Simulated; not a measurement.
Single-point calculation, with input and output: Ta$_{2}$AlN$_{3}$

Ta$_{2}$AlN$_{3}$ (P6₃mc, 12 atoms in the cell), computed with DFT, PBEsol, plane waves, PAW, no spin polarisation.

The structure derives from an entry of the Crystallography Open Database.

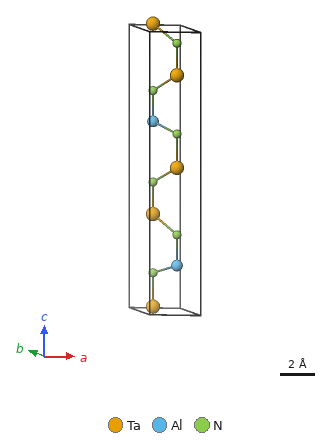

*The structure (ball-and-stick view of the cell of the calculation, seen slightly off an axis).*

## The input
```yaml
crystal:
  lattice:
    - [3.1126178021, 0.0, 0.0]
    - [-1.556308901, 2.6956060889, 0.0]
    - [0.0, 0.0, 17.2712240766]
  atoms:
    - { symbol: Ta, position: [0.3333333333, 0.6666666667, 0.3395535971] }
    - { symbol: Al, position: [0.6666666667, 0.3333333333, 0.1671659169] }
    - { symbol: "N", position: [0.3333333333, 0.6666666667, 0.1322019582] }
    - { symbol: "N", position: [0.6666666667, 0.3333333333, 0.275937794] }
    - { symbol: Al, position: [0.3333333333, 0.6666666667, 0.6671659169] }
    - { symbol: Ta, position: [0.6666666667, 0.3333333333, 0.5124476618] }
    - { symbol: "N", position: [0.3333333333, 0.6666666667, 0.452693072] }
    - { symbol: "N", position: [0.6666666667, 0.3333333333, 0.6322019582] }
    - { symbol: Ta, position: [0.3333333333, 0.6666666667, 1.0124476618] }
    - { symbol: Ta, position: [0.6666666667, 0.3333333333, 0.8395535971] }
    - { symbol: "N", position: [0.3333333333, 0.6666666667, 0.775937794] }
    - { symbol: "N", position: [0.6666666667, 0.3333333333, 0.952693072] }
basis:
  ecutwfc: 420
kpoints:
  mp_grid: { grid: [8, 8, 3] }
hamiltonian:
  xc: pbesol
scf:
  occupations: { method: gaussian, width: 0.1 }
output:
  forces: true
  eigenvalues: true
  stress: true
```

Hardware: 2 threads of Intel Xeon @ 2.50GHz (Skylake/Cascade Lake), 64 GiB of memory available, shared host.

Launch command:
```bash
dft run input.yaml --threads 2 --pin off --max-ram 5120MiB --backend cpu --events-out ev --progress --plain --runs-dir out
```

## Log
```
Engine: dft, x86_64-unknown-linux-gnu
Pseudopotentials: kind: paw
Pseudopotential: Ta, paw, valence charge 13, recommended cutoff 420 eV (normal), Ta.paw
Pseudopotential: Al, paw, valence charge 3, recommended cutoff 420 eV (normal), Al.paw
Pseudopotential: N, paw, valence charge 5, recommended cutoff 420 eV (normal), N.paw
Functional definition: PBEsol
  exchange = pbesol_x
  correlation = pbesol_c
Crystal: 12 atoms, lattice volume = 144.912 Å³
Basis set: ecut = 420 eV, 2829 PW (Γ), exchange–correlation on 48×48×240 points (8 copies of the dense FFT grid, shifted against one another)
Bands: 56, of which v1, the nominal top of the filled ones, is band 44 counted from 1 (43 counted from 0)
Symmetry: 12 space group operations
Space group: P63mc (ITA 186), of the structure as read, at distance tolerance 5.3e-5 Å
k-points: 20 of 192 (time reversal used)
Non-local potential: Ta, projectors of the file, l = 0: 3, l = 1: 2, l = 2: 2, l = 3: 1
Non-local potential: Al, projectors of the file, l = 0: 2, l = 1: 2, l = 2: 1
Non-local potential: N, projectors of the file, l = 0: 2, l = 1: 2, l = 2: 1
PAW form: soft (Blöchl's): semilocal exchange-correlation on the pseudo side does not see the compensation charge
PAW frozen core: Ta, regenerated for the run's functional, and the local potential with it (the file was generated under x = pbe(κ = 0.804, μ = 0.2195149727645171), c = pbe(β = 0.06672455060314922))
PAW frozen core: Al, regenerated for the run's functional, and the local potential with it (the file was generated under x = pbe(κ = 0.804, μ = 0.2195149727645171), c = pbe(β = 0.06672455060314922))
PAW frozen core: N, regenerated for the run's functional, and the local potential with it (the file was generated under x = pbe(κ = 0.804, μ = 0.2195149727645171), c = pbe(β = 0.06672455060314922))
PAW one-centre angular grid: Ta, 590 points (default); XC on 64 Gauss nodes
PAW one-centre angular grid: Al, 110 points (default); XC on 64 Gauss nodes
PAW one-centre angular grid: N, 110 points (default); XC on 64 Gauss nodes
Initial density: superposition of atomic densities (neutral atoms: chi_scale 0, normalization atom), corrected by the library's trained network
Initial wavefunctions: pseudopotential atomic-orbital guess
Functional: x = pbesol(κ = 0.804, μ = 0.12345679012345678), c = pbesol(β = 0.046)
SCF iter   1: F=—  HF=-42557.386614 eV  |F-HF|=—  |Δ(HF+E_count)|=         —  Δρ=1.76e-2  dr2=5.95e-1  ethr=1.77e-3  ⟨swp⟩=6.2  Hψ=4654  notcnv=0  defer=11
preconditioner: auto → Kerker (q_TF=auto, 2.511 Å⁻¹)  [metal: Δε(μ)=0.018 eV  Ē_g=9.312 eV  σ=0.100 eV  W_gap=0.10  n_scr=42 (ndim 8)  ℏωp=23.1 eV  f_vac=0.000  D(μ)=5.21/eV (n_scr^D=44)]
SCF iter   2: F=—  HF=-42557.293702 eV  |F-HF|=—  |Δ(HF+E_count)|=   9.29e-2  Δρ=6.62e-3  dr2=8.15e-2  ethr=6.76e-4  ⟨swp⟩=2.0  Hψ=1339  notcnv=0  defer=18
SCF iter   3: F=—  HF=-42557.279542 eV  |F-HF|=—  |Δ(HF+E_count)|=   1.42e-2  Δρ=1.73e-3  dr2=6.14e-3  ethr=9.27e-5  ⟨swp⟩=2.0  Hψ=1426  notcnv=0  defer=18
SCF iter   4: F=—  HF=-42557.278962 eV  |F-HF|=—  |Δ(HF+E_count)|=   5.80e-4  Δρ=4.64e-4  dr2=9.64e-4  ethr=6.97e-6  ⟨swp⟩=2.0  Hψ=1422  notcnv=0  defer=18
SCF iter   5: F=—  HF=-42557.278872 eV  |F-HF|=—  |Δ(HF+E_count)|=   9.04e-5  Δρ=1.84e-4  dr2=2.63e-4  ethr=1.10e-6  ⟨swp⟩=2.5  Hψ=1495  notcnv=0  defer=18
SCF iter   6: F=—  HF=-42557.278838 eV  |F-HF|=—  |Δ(HF+E_count)|=   3.37e-5  Δρ=5.43e-5  dr2=2.23e-5  ethr=2.99e-7  ⟨swp⟩=2.0  Hψ=1262  notcnv=0  defer=18
SCF iter   7: F=—  HF=-42557.278626 eV  |F-HF|=—  |Δ(HF+E_count)|=   2.12e-4  Δρ=1.84e-5  dr2=2.82e-6  ethr=2.54e-8  ⟨swp⟩=2.0  Hψ=1442  notcnv=0  defer=18
SCF iter   8: F=—  HF=-42557.278626 eV  |F-HF|=—  |Δ(HF+E_count)|=   3.70e-7  Δρ=6.74e-6  dr2=3.82e-7  ethr=3.20e-9  ⟨swp⟩=2.0  Hψ=1209  notcnv=0  defer=18
SCF iter   9: F=-42557.278626 eV  HF=-42557.278626 eV  |F-HF|=3.46e-8  |Δ(HF+E_count)|=   6.48e-8  Δρ=3.11e-6  dr2=4.41e-8  ethr=1.14e-10  ⟨swp⟩=10.8  Hψ=4473  notcnv=0
SCF 1 converged in 9 iterations: F = -42557.278626 eV  dr2 = 4.41e-8
  greatest PAW one-centre occupation: 1.000 electrons in one spin orbital (limit 2), on the Ta atom at site 9 (counted from 0), in its partial waves of l = 0
```

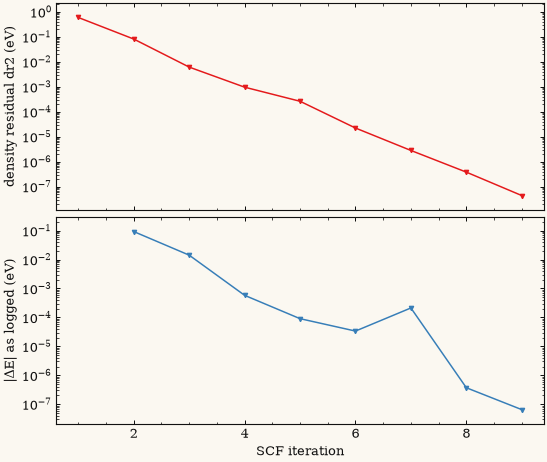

*Convergence of the self-consistent field: density residual dr2 and size of the energy change against the SCF iteration.*

The residual falls at every step.

```
SCF converged after 9 iterations
Free energy (F): -42557.278626 eV
Harris-Foulkes:  -42557.278626 eV  (|F-HF|=3.46e-8)
Internal energy: -42557.253858 eV  (E = F + TS)
E sigma→0 (E₀):  -42557.266242 eV
Entropy (-TS):   -0.024768 eV (-2.064 meV/atom)
Fermi energy:    14.222399 eV
--- Per-component energies (eV) ---
  E_band       = -514.059061
  E_kinetic    = 2305.604159
  E_local      = -4930.349413  (includes V_loc(G=0)·N_el)
  E_nonlocal   = 364.342937
  E_hartree    = 1832.457948
  E_xc         = -1306.255774
  E_vxc        = -1332.622775  (∫ρ·V_xc dr)
  E_paw        = -34736.827242  (= ΣΔE_a)
  E_vpaw       = -585.959860  (= ΣTr[D̂ρ^β])
  E_aug_tail   = 0.001153  (compensation charges beyond the density's cutoff)
  E_ewald      = -6087.289081
  E_core_change = 1.061457  (= ΣΔE_core)
  E_smearing   = -0.024768  (= −TS)
  E_closure    = 0.000000  (closes the sum)
  Σ components = -42557.278626   (vs F -42557.278626, Δ=0.00e0)
--- Forces (eV/Å), atoms counted from 1 ---
  atom   1  Ta    -0.00000000     0.00000000     0.03893627
  atom   2  Al     0.00000000     0.00000000     0.03119180
  atom   3  N     -0.00000000     0.00000000    -0.01842698
  atom   4  N     -0.00000000     0.00000000    -0.02369671
  atom   5  Al    -0.00000000     0.00000000     0.03119180
  atom   6  Ta     0.00000000     0.00000000    -0.02969901
  atom   7  N      0.00000000     0.00000000     0.00178007
  atom   8  N      0.00000000     0.00000000    -0.01842698
  atom   9  Ta     0.00000000     0.00000000    -0.02969901
  atom  10  Ta     0.00000000     0.00000000     0.03893627
  atom  11  N      0.00000000     0.00000000    -0.02369671
  atom  12  N     -0.00000000    -0.00000000     0.00178007
  max |Σ_I F_I| component: 1.71e-4 eV/Å
--- Stress (GPa, compression-positive) ---
        0.095145       0.000000       0.000000
        0.000000       0.095145       0.000000
        0.000000       0.000000      -0.435695
  P = ⅓ Tr σ = -0.0818 GPa (-0.818 kbar)
--- Band table (eV; the first three rows and the last of 20) ---
  k-point 0: bands = ["-54.1901", "-54.1901", "-53.9467", "-53.9467", "-20.9567", "-20.9563", "-20.6561", "-20.6557", "-20.4951", "-20.4951", "-20.4950", "-20.4950", "-20.2496", "-20.2496", "-20.2495", "-20.2495", "-2.7942", "-2.5666", "-2.1840", "-1.7171", "-1.1103", "-0.8619", "6.5385", "6.5583", "6.9324", "7.0221", "9.0593", "9.0593", "9.0667", "9.0667", "9.1605", "9.4262", "10.1901", "10.1901", "10.2165", "10.2165", "11.0021", "11.0021", "11.0242", "11.0242", "13.7911", "14.0343", "14.4041", "14.5032", "15.0322", "15.0322", "15.0936", "15.0936", "16.1928", "16.1928", "16.3084", "16.3084", "17.7015", "18.0342", "18.0342", "18.1517"]
  k-point 1: bands = ["-54.1901", "-54.1901", "-53.9467", "-53.9467", "-20.9566", "-20.9564", "-20.6560", "-20.6558", "-20.4950", "-20.4950", "-20.4950", "-20.4950", "-20.2495", "-20.2495", "-20.2495", "-20.2495", "-2.7545", "-2.6497", "-2.0550", "-1.8358", "-1.0289", "-0.9100", "6.5438", "6.5538", "6.9529", "6.9976", "9.0612", "9.0612", "9.0650", "9.0650", "9.2269", "9.3595", "10.1968", "10.1968", "10.2099", "10.2099", "11.0079", "11.0079", "11.0190", "11.0190", "13.8676", "13.9927", "14.4082", "14.4534", "15.0467", "15.0467", "15.0774", "15.0774", "16.2221", "16.2221", "16.2798", "16.2798", "17.8563", "18.0633", "18.0633", "18.1220"]
  k-point 2: bands = ["-54.1847", "-54.1847", "-53.9414", "-53.9414", "-20.9385", "-20.9381", "-20.6513", "-20.6510", "-20.5842", "-20.5842", "-20.5162", "-20.5162", "-20.3401", "-20.3401", "-20.2699", "-20.2699", "-2.5967", "-2.3851", "-2.0212", "-1.6015", "-0.9880", "-0.7744", "6.7522", "6.8466", "7.1210", "7.1886", "8.3298", "8.6118", "9.1247", "9.1387", "9.3432", "9.5468", "9.9283", "10.0619", "10.1841", "10.2607", "10.2607", "10.3224", "10.8760", "10.9285", "13.8957", "13.9919", "14.5203", "14.6588", "14.6806", "14.8732", "15.0899", "15.1568", "15.7380", "15.8823", "16.1711", "16.2979", "17.5357", "17.9153", "18.3322", "18.4849"]
  k-point 19: bands = ["-54.1491", "-54.1491", "-53.9067", "-53.9067", "-21.0280", "-21.0280", "-20.8334", "-20.8334", "-20.8054", "-20.8054", "-20.7344", "-20.7344", "-20.5744", "-20.5744", "-20.5660", "-20.5660", "-1.0856", "-1.0787", "-0.7883", "-0.7774", "-0.4219", "-0.4182", "6.8181", "6.8408", "7.4663", "7.4808", "7.9537", "7.9970", "8.1399", "8.1719", "8.5059", "8.6692", "9.0635", "9.1284", "9.4791", "9.6808", "9.7649", "9.9342", "11.0066", "11.0891", "13.1467", "13.1840", "13.7634", "13.7853", "14.1670", "14.2843", "15.0173", "15.1167", "16.8914", "17.1627", "17.7156", "17.7700", "18.2367", "18.3319", "18.4999", "18.6585"]
```

## Key numbers

- outcome: converged
- space group (tolerance 0.01 Å): P6₃mc (186)
- electrons treated: 88
- free energy: −42557.2786 eV
- Fermi energy: 14.222 eV
- gap on the k-point mesh: none (metallic)
- pressure: −0.08 GPa
- largest force (length of the vector): 0.039 eV/Å
- wall time: 6.9 s (CPU time 13 s)
- peak memory: 0.51 GiB

## Remarks

Settings chosen away from the usual ones: kpoints.mp_grid.grid set to [8, 8, 3] (from [12, 12, 4]). These settings are looser than, or depart from, a standard set-up, so the numbers are not reference values for this system. Spin–orbit coupling is left out, which matters for Ta.
